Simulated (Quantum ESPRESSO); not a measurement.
# Phonon branches of CsI

CsI, cubic, space group Fm3̄m (No. 225); a = 7.454 Å. The phonons were computed with LDA in Quantum ESPRESSO by linear response on a 2 × 2 × 2 mesh of wavevectors (a plane-wave cutoff of 1034 eV and 4 × 4 × 4 k-points), at the computed lattice constants. The density of states beside it is slightly smoothed.

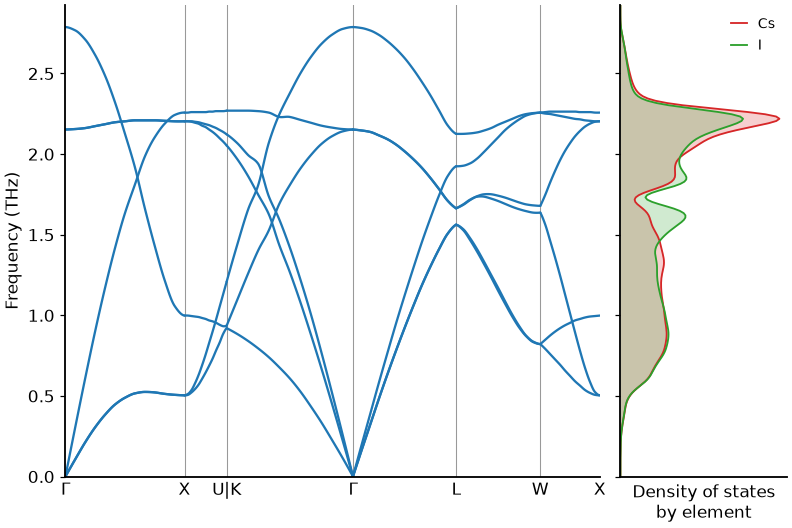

The density of states peaks near 2.22 THz; half of all modes lie below 1.74 THz. Along Γ–X, for example, the two lowest branches coincide: they are the transverse acoustic pair, which reaches 0.50 THz at X. At 300 K the thermal energy kT corresponds to 6.25 THz; the harmonic heat capacity then reaches 99 % of the classical 3R per mole of atoms.

| point | frequencies (THz) |
| --- | --- |
| Γ | 0.00 (3×), 2.15 (2×), 2.79 |
| X | 0.50 (2×), 1.00, 2.20 (2×), 2.26 |
| U, K | 0.92, 0.94, 1.21, 2.05, 2.12, 2.27 |
| L | 1.56 (2×), 1.66 (2×), 1.92, 2.13 |
| W | 0.82 (2×), 1.64, 1.68, 2.26 (2×) |

This is not the usual form of CsI, which has the space group Pm3̄m.

Measured cost of this study's runs, whether or not they are used above (LDA, CsI, 2 atoms, k-mesh 4×4×4, cutoff 76 Ry), on shared hosts:

| program | run | q-mesh | hardware | wall time |
| --- | --- | --- | --- | --- |
| Quantum ESPRESSO's pw.x | SCF | – | 2 MPI ranks of Intel Xeon Platinum 8375C at 2.90GHz (Ice Lake) | 11 s |
| Quantum ESPRESSO's ph.x | phonons by linear response | 2×2×2 | 2 MPI ranks of Intel Xeon Platinum 8375C at 2.90GHz (Ice Lake) | 10 min |
| Quantum ESPRESSO's matdyn.x | phonon dispersion | 2×2×2 | 1 thread of Intel Xeon Platinum 8375C at 2.90GHz (Ice Lake) | 0.69 s |

Each time is that of one step. Some steps read the files of earlier runs, which need not all be listed here.

[This study's Quantum ESPRESSO runs used version 7.5.]
